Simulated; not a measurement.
# LiAg: unfolded bands

Aim: the bands of LiAg unfolded onto the small cell's zone, to see what the superstructure does to them. Spin–orbit coupling is left out of the bands unless a step names it.

Method: DFT, LDA, plane-wave PAW, default files, scalar-relativistic.

### Step 1. The structure

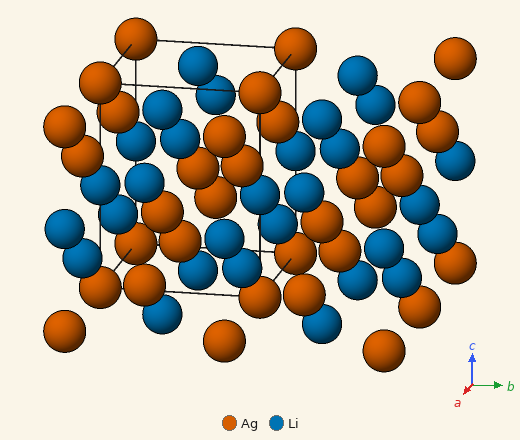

The starting structure, seen slightly off an axis (silver orange, lithium blue). 2×2×1 cells are drawn. This picture shows the conventional cell, with its axes. Some periodic images of atoms are drawn too.

Coordinates:

```cif
data_structure
_symmetry_space_group_name_H-M 'P 1'
_symmetry_Int_Tables_number 1
_cell_length_a 4.4722
_cell_length_b 4.4722
_cell_length_c 4.4722
_cell_angle_alpha 117.258
_cell_angle_beta 117.258
_cell_angle_gamma 94.819
_cell_volume 65.62
loop_
_atom_site_label
_atom_site_type_symbol
_atom_site_fract_x
_atom_site_fract_y
_atom_site_fract_z
_atom_site_occupancy
Ag1 Ag 0.00000 0.00000 0.00000 1
Ag2 Ag 0.75000 0.25000 0.50000 1
Li3 Li 0.50000 0.50000 0.00000 1
Li4 Li 0.25000 0.75000 0.50000 1
```

### Step 2. Unfolding onto the small cell

The supercell folds the bands of 4 small cells together. Projecting each state on the small cell's wave vectors undoes that and gives the initial-state part of what angle-resolved photoemission maps, without matrix elements.

The input, input.yaml:

```yaml
crystal:
  lattice:
    - [-2.3281368, 2.3281368, 3.02660183]
    - [2.3281368, -2.3281368, 3.02660183]
    - [2.3281368, 2.3281368, -3.02660183]
  atoms:
    - { symbol: Ag, position: [0.0, 0.0, 0.0] }
    - { symbol: Ag, position: [0.75, 0.25, 0.5] }
    - { symbol: Li, position: [0.5, 0.5, 0.0] }
    - { symbol: Li, position: [0.25, 0.75, 0.5] }
kpoints:
  mp_grid: { grid: [10, 10, 10] }
  band_path:
    path:
      - [[0.0, 0.0, 0.0], [0.0, 0.0, 0.5], [0.25, 0.25, 0.25], [0.0, 0.5, 0.0], [0.0, 0.0, 0.0], [0.5, 0.5, -0.5], [0.397927, 0.602073, -0.397927]]
      - [[-0.397927, 0.397927, 0.397927], [0.0, 0.0, 0.0]]
      - [[0.0, 0.0, 0.5], [-0.295853, 0.295853, 0.5]]
      - [[0.5, 0.5, -0.295853], [0.5, 0.5, -0.5]]
    npoints: 5
scf:
  occupations: { method: fermi_dirac, width: 0.05 }
  n_extra_bands: 10
hamiltonian:
  xc: lda
  pseudopotentials: { kind: paw }
output:
  forces: true
  stress: true
  dos:
    projected: true
    de: 0.05
    e_range: [-30, 12]
    nscf_kmesh: { grid: [14, 14, 14] }
  fatbands: true
  eigenstates:
    kpoints:
      - [0.0, 0.0, 0.0]
      - [0.0, 0.0, 0.0856385]
      - [0.0, 0.0, 0.171277]
      - [0.0, 0.0, 0.2569155]
      - [0.0, 0.0, 0.342554]
      - [0.0, 0.0, 0.4281925]
      # [... 44 more points ...]
      - [-0.35638533, -0.32872267, 0.35638533]
      - [-0.43510817, -0.40744583, 0.43510817]
    e_range: [-9.0, 4.0]
    unfold: { supercell_matrix: [[1, 0, -1], [1, 2, 1], [0, -1, 1]] }
```

Run with:

```console
dft run input.yaml --threads 4 --pin off --max-ram 10240MiB --backend cpu --events-out ev --progress --plain --runs-dir out
```

Numbers of over 12 decimals in the logs are rounded to 6 here.

Log:

```text
scf.n_extra_bands = 10 over 22 filled bands (N_el = 44.0): the run solves 32 bands
Engine: dft, x86_64-unknown-linux-gnu
Pseudopotentials: kind: paw
Pseudopotential: Ag, paw, valence charge 19, recommended cutoff 420 eV (normal), Ag.paw
Pseudopotential: Li, paw, valence charge 3, recommended cutoff 420 eV (normal), Li.paw
Functional definition: SPW92
  exchange = slater_x
  correlation = pw_c
Crystal: 4 atoms, lattice volume = 65.619 Å³
Basis set: ecut = 420 eV, 1291 PW (Γ)
Bands: 32, of which v1, the nominal top of the filled ones, is band 22 counted from 1 (21 counted from 0)
Symmetry: 16 space group operations
Space group: I41/amd (ITA 141), of the structure as read, at distance tolerance 4.0e-5 Å
k-points: 102 of 1000
Non-local potential: Ag, projectors of the file, l = 0: 3, l = 1: 2, l = 2: 2, l = 3: 1
Non-local potential: Li, projectors of the file, l = 0: 3, l = 1: 2, l = 2: 1
PAW form: soft (Blöchl's): semilocal exchange-correlation on the pseudo side does not see the compensation charge
PAW frozen core: Ag, regenerated for the run's functional, and the local potential with it (the file was generated under x = pbe(κ = 0.804, μ = 0.219515), c = pbe(β = 0.066725))
PAW one-centre angular grid: Ag, 590 points (default); XC on 64 Gauss nodes
PAW one-centre angular grid: Li, 110 points (default); XC on 64 Gauss nodes
Initial density: superposition of atomic densities (neutral atoms: chi_scale 0, normalization atom), corrected by the library's trained network
Initial wavefunctions: pseudopotential atomic-orbital guess
Functional: x = slater, c = lda
SCF iter   1: F=—  HF=-15320.349118 eV  |F-HF|=—  |Δ(HF+E_count)|=         —  Δρ=1.02e-2  dr2=5.39e-2  ethr=1.77e-3  ⟨swp⟩=5.7  Hψ=12907  notcnv=0  defer=77
preconditioner: auto → Kerker (q_TF=auto, 2.552 Å⁻¹)  [metal: Δε(μ)=0.022 eV  Ē_g=11.453 eV  σ=0.050 eV  W_gap=0.11  n_scr=14 (ndim 8)  ℏωp=22.5 eV  f_vac=0.000  D(μ)=1.42/eV (n_scr^D=12)]
SCF iter   2: F=—  HF=-15320.327538 eV  |F-HF|=—  |Δ(HF+E_count)|=   2.16e-2  Δρ=3.21e-3  dr2=2.34e-3  ethr=1.22e-4  ⟨swp⟩=2.1  Hψ=6080  notcnv=0  defer=323
SCF iter   3: F=—  HF=-15320.325379 eV  |F-HF|=—  |Δ(HF+E_count)|=   2.16e-3  Δρ=1.20e-3  dr2=3.42e-4  ethr=5.32e-6  ⟨swp⟩=2.0  Hψ=3761  notcnv=0  defer=323
SCF iter   4: F=—  HF=-15320.325244 eV  |F-HF|=—  |Δ(HF+E_count)|=   1.35e-4  Δρ=2.44e-4  dr2=3.82e-5  ethr=7.78e-7  ⟨swp⟩=2.4  Hψ=4708  notcnv=0  defer=323
SCF iter   5: F=—  HF=-15320.325237 eV  |F-HF|=—  |Δ(HF+E_count)|=   6.90e-6  Δρ=5.55e-5  dr2=4.35e-6  ethr=8.67e-8  ⟨swp⟩=1.9  Hψ=3115  notcnv=0  defer=323
SCF iter   6: F=-15320.325236 eV  HF=-15320.325236 eV  |F-HF|=6.60e-9  |Δ(HF+E_count)|=   1.47e-6  Δρ=1.24e-5  dr2=8.15e-8  ethr=2.27e-10  ⟨swp⟩=8.1  Hψ=16936  notcnv=0
SCF 1 converged in 6 iterations: F = -15320.325236 eV  dr2 = 8.15e-8
  greatest PAW one-centre occupation: 1.003 electrons in one spin orbital (limit 2), on the Ag atom at site 1 (counted from 0), in its partial waves of l = 0
NSCF: frozen V_eff on 49 k-points
NSCF: frozen V_eff on 244 k-points
[...]
SCF converged after 6 iterations
Free energy (F): -15320.325236 eV
Harris-Foulkes:  -15320.325236 eV  (|F-HF|=6.60e-9)
Internal energy: -15320.313781 eV  (E = F + TS)
E sigma→0 (E₀):  -15320.319508 eV
Entropy (-TS):   -0.011455 eV (-2.864 meV/atom)
Fermi energy:    9.646349 eV
--- Per-component energies (eV) ---
  E_band       = -891.435006
  E_kinetic    = 1099.128020
  E_local      = -6429.997067  (includes V_loc(G=0)·N_el)
  E_nonlocal   = 105.086776
  E_hartree    = 2839.828739
  E_xc         = -388.572288
  E_vxc        = -496.845034  (∫ρ·V_xc dr)
  E_paw        = -7576.756823  (= ΣΔE_a)
  E_vpaw       = -848.473031  (= ΣTr[D̂ρ^β])
  E_aug_tail   = 0.000500  (compensation charges beyond the density's cutoff)
  E_ewald      = -4970.481252
  E_core_change = 1.449615  (= ΣΔE_core)
  E_smearing   = -0.011455  (= −TS)
  E_closure    = 0.000000  (closes the sum)
  Σ components = -15320.325236   (vs F -15320.325236, Δ=0.00e0)
--- Forces (eV/Å), atoms counted from 1 ---
  atom   1  Ag    -0.00000000    -0.00000000     0.00000000
  atom   2  Ag    -0.00000000    -0.00000000     0.00000000
  atom   3  Li     0.00000000    -0.00000000     0.00000000
  atom   4  Li     0.00000000     0.00000000     0.00000000
  max |Σ_I F_I| component: 2.17e-17 eV/Å
--- Stress (GPa, compression-positive) ---
       -4.162820       0.000000       0.000000
        0.000000      -4.162820       0.000000
       -0.000000      -0.000000      -4.013929
  P = ⅓ Tr σ = -4.1132 GPa (-41.132 kbar)
--- Band table (eV; the first three rows and the last of 102) ---
  k-point 0: bands = [... 18 lower, 5.5322, 6.0138, 6.1456, 14.3427, 14.5831, 14.6783, 14.6783, 15.0685, ... 6 higher]
  k-point 1: bands = [... 18 lower, 5.5607, 6.0008, 6.1571, 13.2310, 13.2778, 14.4556, 14.6954, 15.0021, ... 6 higher]
  k-point 2: bands = [... 18 lower, 5.6593, 5.9077, 6.2137, 11.9531, 11.9706, 12.4807, 14.6002, 14.8624, ... 6 higher]
  k-point 101: bands = [... 18 lower, 5.9551, 5.9551, 7.9990, 7.9990, 9.3661, 9.3661, 13.8309, 13.8309, ... 6 higher]
```

Wall time 9 s (4 threads of Intel Xeon Platinum 8259CL at 2.50GHz (Skylake/Cascade Lake), shared host); peak memory 0.57 GiB; 33 s of CPU time.

In the SCF lines HF is the Harris–Foulkes energy and dr2 the Hartree energy of the density residual, in eV; the loop may stop once dr2 is under the threshold and the program's other checks hold. Hψ counts applications of the Hamiltonian.

This step gave:

- free energy: -15320.3252 eV
- energy at zero smearing: -15320.3195 eV
- smearing term TS: 0.01146 eV
- Fermi energy: 9.646 eV
- symmetry operations: 16
- pressure: -4.113 GPa
- zero of energy: Fermi level
- share of occupied states in no projected shell: 0.0173 of the occupied states in the window
- DOS at the Fermi level: 1.312 states/eV/cell

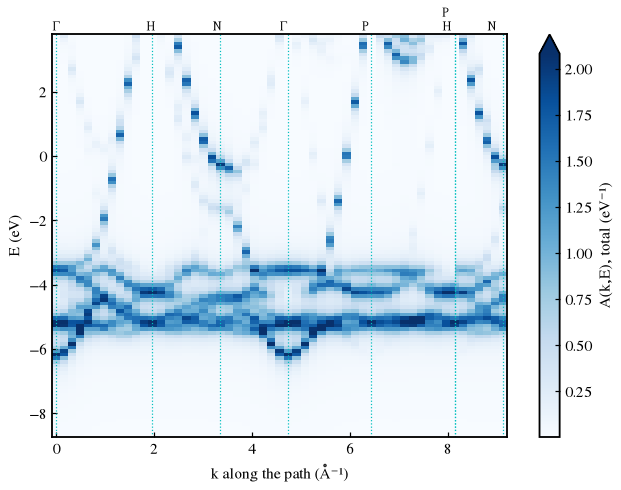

A(k,E), total over k along the path and E. Zero: Fermi level.

Electronic bands along the path, in eV, zero at the Fermi level; # counts the bands kept:

```tsv
point	#9	#10	#11	#12	#13	#14	#15	#16
Γ	-4.09	-3.61	-3.48	4.71	4.96	5.05	5.05	5.44
X	-3.51	-3.51	-2.09	-2.09	0.22	0.22	4.94	4.94
P	-3.39	-3.39	-1.97	-1.97	-0.25	-0.25	7.13	7.13
N	-3.73	-3.57	-2.71	-2.55	3.06	3.66	4.17	4.50
Γ	-4.09	-3.61	-3.48	4.71	4.96	5.05	5.05	5.44
M	-3.67	-3.67	-1.63	-1.63	-0.26	-0.26	4.20	4.20
S	-3.63	-3.49	-2.08	-1.50	-0.50	0.24	4.24	5.47
jump to S0	-3.63	-3.49	-2.08	-1.50	-0.50	0.24	4.24	5.47
Γ	-4.09	-3.61	-3.48	4.71	4.96	5.05	5.05	5.44
jump to X	-3.51	-3.51	-2.09	-2.09	0.22	0.22	4.94	4.94
R	-3.49	-3.49	-1.84	-1.84	-0.24	-0.24	5.53	5.53
jump to G	-3.49	-3.49	-1.84	-1.84	-0.24	-0.24	5.53	5.53
M	-3.67	-3.67	-1.63	-1.63	-0.26	-0.26	4.20	4.20
```

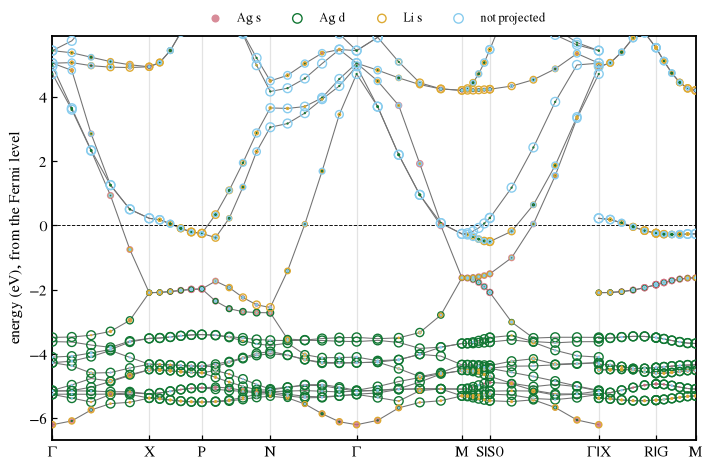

Electronic bands along the path; dots are coloured as in the legend, and their area grows with the weight.

Peaks of A(k,E) at the labelled points: for each region the eleven nearest the zero at most, each over 6 % of that point's highest, and the highest may be left out; weight and spread sum the levels within three half widths or 0.3 eV, so near peaks share levels. Peaks of the spectral function:

```tsv
point	weight on	E (eV)	A (1/eV)	weight near the peak	rms spread of levels (eV)
Γ	total	-6.2	2.109	0.961	0
Γ	total	-5.18	2.721	1.372	0.047
Γ	total	-3.56	1.837	1.016	0.066
H	total	-5.18	2.164	1.224	0.075
H	total	-4.26	2.097	1.182	0.084
N	total	-5.28	1.682	1.117	0.11
N	total	-5.12	1.671	1.117	0.11
N	total	-4.38	1.483	0.851	0.088
N	total	-3.66	1.027	0.438	0
N	total	-1.64	0.53	0.233	0.002
N	total	-0.28	1.985	0.932	0
P	total	-5.18	2.229	1.203	0.065
P	total	-4.24	1.687	0.899	0.078
P	total	-3.56	1.008	0.492	0.063
```

The DOS has structure finer than the step of the table below, so its rows give means over 1 eV, whole bins alone (the curve runs from -7.67 to 8.12 eV). Peaks (eV: height): total -5.5: 16.1, -5.1: 18.1, -3.5: 14.9, 5.0: 3.50; Ag 4d -5.5: 14.9, -5.2: 16.0, -4.1: 7.69, -3.5: 14.6; Ag 5s -5.1: 1.86, -2.8: 0.569, -1.7: 0.712, 5.0: 0.653; Li 2s -5.5: 0.602, -0.3: 0.656, 5.0: 1.07, 7.2: 0.473; Ag 5p* 1.2: 0.370, 5.0: 0.849, 6.2: 0.731, 7.4: 0.848.

* holds the states left over by the projection beside any projected weight of its own, shared among the starred shells. The DOS by E, zero at the Fermi level; means over each step; values in states/eV/cell:

```tsv
E (eV)	total	Ag 4d	Ag 5s	Li 2s	Ag 5p*	Li 2p*
-7	0	0	0	0	0	0
-6	0.926	0.637	0.159	0.128	0.00171	9.4e-4
-5	11.3	10.2	0.742	0.266	0.0270	0.0204
-4	7.13	6.78	0.131	0.164	0.0305	0.0256
-3	2.40	1.83	0.365	0.175	0.0133	0.00932
-2	0.879	0.153	0.438	0.234	0.0293	0.0249
-1	0.718	0.0757	0.368	0.181	0.0478	0.0452
0	1.34	0.0766	0.292	0.501	0.235	0.232
1	1.31	0.0496	0.225	0.312	0.364	0.363
2	1.02	0.0264	0.131	0.152	0.353	0.352
3	0.636	0.0109	0.0641	0.0613	0.250	0.250
4	0.481	0.0101	0.0756	0.116	0.140	0.140
5	2.09	0.0398	0.331	0.504	0.607	0.606
6	1.75	0.0189	0.134	0.257	0.670	0.670
7	1.94	0.0121	0.186	0.312	0.714	0.714
```

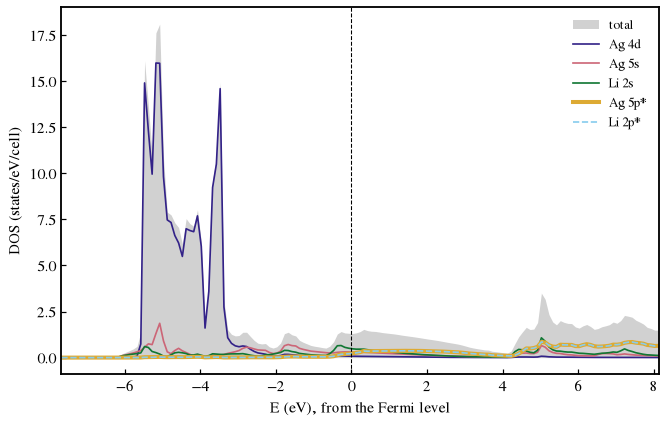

DOS against E.

Sums over each group's atoms; a table of it gives point samples, which can step over narrow peaks. DOS of the group against E, zero at the Fermi level; values in states/eV:

```tsv
E (eV)	Ag1: Ag 4d	Ag1: Ag 5s	Li3: Li 2s
-6	0.00650	0.139	0.120
-4	6.33	0.0455	0.150
-2	0.0880	0.264	0.229
0	0.0762	0.305	0.489
2	0.0260	0.130	0.149
4	0.00374	0.0390	0.0290
6	0.0180	0.115	0.250
```

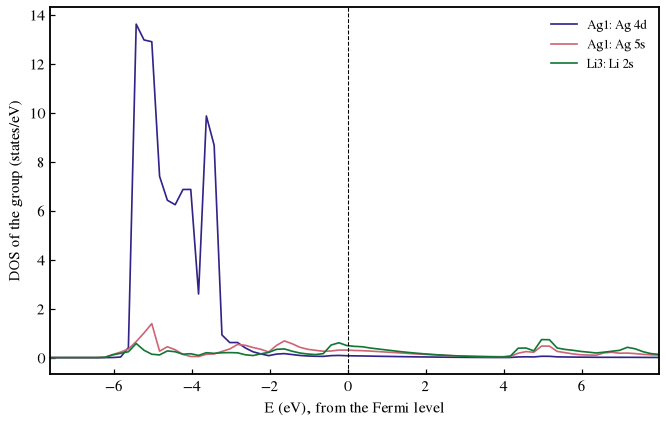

DOS of the group against E.

This run's widths, added to any smearing of the DOS itself: Gaussian 0.1 eV, Lorentzian 0.1 eV plus 0.08 an eV of depth. Table of intensity by binding energy, zero at the Fermi level; values in % of the maximum within 13 eV:

```tsv
binding energy (eV)	21.2 eV	100 eV	1486.7 eV	2150 eV	8047.8 eV
-1.0	0.590	0.614	0.580	0.584	0.653
-0.5	0.759	0.810	0.732	0.742	0.887
0.0	2.16	2.83	1.61	1.74	3.58
0.5	2.91	3.96	2.29	2.48	5.42
1.0	2.78	3.90	2.77	3.01	6.70
1.5	4.33	6.08	4.29	4.66	10.3
2.0	5.12	6.23	4.96	5.18	8.59
2.5	8.95	10.1	9.12	9.36	13.2
3.0	19.8	20.5	19.7	19.8	22.2
3.5	71.2	70.3	70.7	70.5	67.2
4.0	64.7	63.9	64.3	64.1	60.9
4.5	72.7	72.2	72.3	72.2	70.5
5.0	96.0	95.9	96.0	96.0	95.7
5.5	67.2	67.3	66.9	66.8	66.8
6.0	16.8	17.0	16.6	16.7	17.4
6.5	6.69	6.75	6.65	6.66	6.82
7.0	3.66	3.68	3.64	3.64	3.69
7.5	2.34	2.34	2.32	2.32	2.34
```

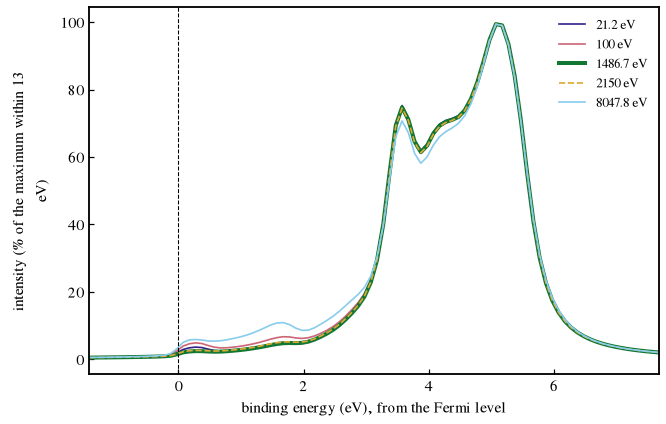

Intensity, plotted against binding energy.

Maxima picked by a test of local sharpness, so broad peaks and shoulders can be missing; peaks within 0.45 eV of a curve's cut are left out. Valence peaks, by row:

```tsv
photon energy (eV)	binding energy (eV)	height (% of the maximum within 13 eV)	main shell	its share (%)
21.2	5.1	100	Ag 4d	99.32
21.2	3.6	75.25	Ag 4d	99.32
100	5.1	100	Ag 4d	97.06
100	3.55	74.22	Ag 4d	98.39
100	1.7	6.716	Ag 4d	57.76
100	0.3	4.892	Li 2s	41.72
1487	5.1	100	Ag 4d	98.93
1487	3.6	74.72	Ag 4d	99.63
2150	5.1	100	Ag 4d	98.45
2150	3.6	74.48	Ag 4d	99.47
8048	5.1	100	Ag 4d	90.84
8048	3.55	70.73	Ag 4d	96.63
8048	1.65	10.93	Ag 5s	66.65
8048	0.25	5.874	Ag 5s	65.05
```

Shapes are the site's partial DOS without matrix elements, which overweights lines from ligand s bands. Table of intensity, Ag L-beta2 by emission energy less the core level's binding energy, zero at the Fermi level; read off at these points:

```tsv
emission energy less the core level's binding energy (eV)	intensity, Ag L-beta2 (% of the unpolarised maximum)
-7.50	24.8
-7.00	33.7
-6.50	46.9
-6.00	64.6
-5.50	83.7
-5.00	96.8
-4.58	100.0
-4.50	99.7
-4.00	93.3
-3.50	80.0
-3.00	62.9
-2.50	46.7
-2.00	34.3
-1.50	25.5
-1.00	19.5
-0.50	15.2
0.00	12.1
0.50	9.80
1.00	8.05
```

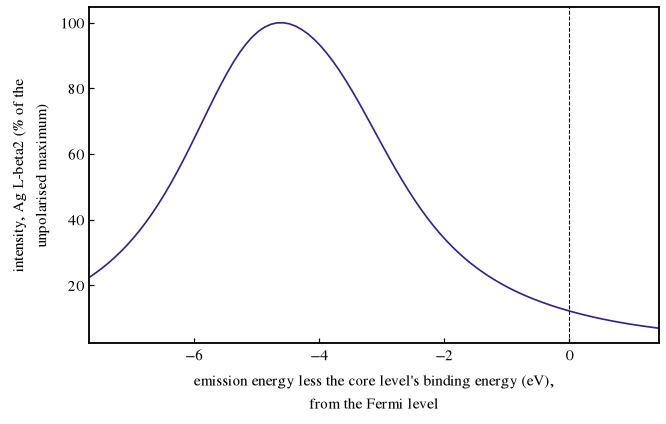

Intensity, Ag L-beta2, plotted against emission energy less the core level's binding energy.

Shapes are the site's partial DOS without matrix elements, which overweights lines from ligand s bands. Emission peaks, by row:

```tsv
line	energy (eV)	height (%)
Ag L-beta2	-4.6	100
```

The spectra weight each projected shell by its atomic cross section (Dirac–Hartree–Slater) and angular factor, for linear light with the analyser at 54.7° from the polarisation. Broadening, on top of any smearing of the DOS itself: a Gaussian of 0.1 eV and a Lorentzian of 0.1 eV plus 0.08 times the binding energy (full widths), Fermi edge at 20 K. Curves are cut 10 eV under the photon energy, above any shell that the free atom's threshold puts out of reach, or at the lower edge of the window: 7.7 eV at 21.2 eV, 7.7 eV at 100 eV, 7.7 eV at 1486.7 eV, 7.7 eV at 2150 eV and 7.7 eV at 8047.8 eV. A star in tables and legends marks shells that hold the states left over by the projection (1.7 % of the filled ones), a stand-in for orbitals that the files don't project on. Dipole terms alone, which is rough above 3 keV; no background, satellites or final-state effects.

Share of each shell in the spectrum's area (%), by photon energy:

```tsv
shell	21.2 eV	100 eV	1486.7 eV	2150 eV	8047.8 eV
Ag 5s	0.1	3.1	1.5	2.3	12.9
Ag 4d	98.0	94.6	98.4	97.7	86.9
Li 2s	1.8	2.3	0.0	0.0	0.0
```

States with weight above 0.08 nearest the zero at Γ of the zone, within the window kept, -6.2 to 4.0 eV (levels that the program groups as degenerate share a row):

```tsv
E (eV)	weight, total
-6.20	0.96
-5.25	0.47
-5.15	0.90
-3.61	0.52
-3.48	0.50
```

States with weight above 0.08 nearest the zero at H of the zone, within the window kept, -6.2 to 4.0 eV (levels that the program groups as degenerate share a row):

```tsv
E (eV)	weight, total
-5.27	0.53
-5.16	0.32
-5.10	0.36
-4.28	0.39
-4.26	0.39
-4.09	0.40
```

States with weight above 0.08 nearest the zero at N of the zone, within the window kept, -6.2 to 4.0 eV (levels that the program groups as degenerate share a row):

```tsv
E (eV)	weight, total
-5.31	0.57
-5.09	0.51
-4.51	0.39
-4.34	0.45
-3.67	0.43
-1.63	0.21
-0.27	0.93
```

States with weight above 0.08 nearest the zero at P of the zone, within the window kept, -6.2 to 4.0 eV (levels that the program groups as degenerate share a row):

```tsv
E (eV)	weight, total
-5.26	0.26
-5.26	0.20
-5.16	0.23
-5.14	0.29
-5.10	0.22
-4.27	0.33
-4.27	0.27
-4.10	0.30
-3.61	0.24
-3.48	0.25
```

At this lattice the functional leaves a pressure of -4.1 GPa, which narrows the bands against the functional's own equilibrium. At the Fermi level the DOS is 1.31 states/eV a cell.

### Step 3. Summary of results

```yaml
least_gap_of_the_main_run_on_its_meshes_and_path: under 0.05 eV or none
weight_of_the_stored_levels_near_the_edges_6_ev_each_way_at_most_held_by_levels_of_under_half_a_state: 74 %, in 10.6 levels a point
strongest_listed_peak_within_13_ev_of_the_zero_at_1486p7_ev: 5.1 eV binding, mostly Ag 4d
strongest_listed_peak_within_13_ev_of_the_zero_at_21p2_ev: 5.1 eV binding, mostly Ag 4d
ag_4d_centre_of_the_filled_part: -4.49 eV (9.9 states an atom)
```

In LiAg, 12 % of the unfolded weight of the stored levels near the edges (6 eV each way at most) lies in levels of weight 0.8 or more, which follow one band of the small cell, and 74 % in levels under 0.5; close or degenerate levels can share a band's weight without a visible splitting, and the cell has no clear gap on its mesh. In the main run, from 1486.7 eV towards hard X-rays the Ag 5s share grows by 11 points, as its cross section falls more slowly with photon energy than those of the shells it gains on. The structure comes from a computed Materials Project entry, not from a measurement. Spin–orbit coupling is left out, which matters for the heavy atoms here. The small cell is a construct: the lattice that results if the sites told apart by the superstructure are taken as alike. No such crystal need exist. Point labels of the unfolded spectra are those of the small cell's ideal zone; band tables of other cells use their own zones, and a strained cell shifts the points a little. In an ordered cell, fractional weights come from the new period, which folds the small cell's bands onto each other and mixes them.

[Logs are printed without paths, hosts, clocks, repeated set-up lines and the standing remarks that a program may print on its own settings, such as how far it seeks lower states.]

[Hosts, paths, dates, database ids (printed as entryN), source tags and the programs' standing remarks are cut or masked in the printed files.]

[Maps of the electrostatic potential energy from the program leave out the sawtooth potential of an applied field or a dipole correction, so their vacuum need not be flat; work functions include it.]
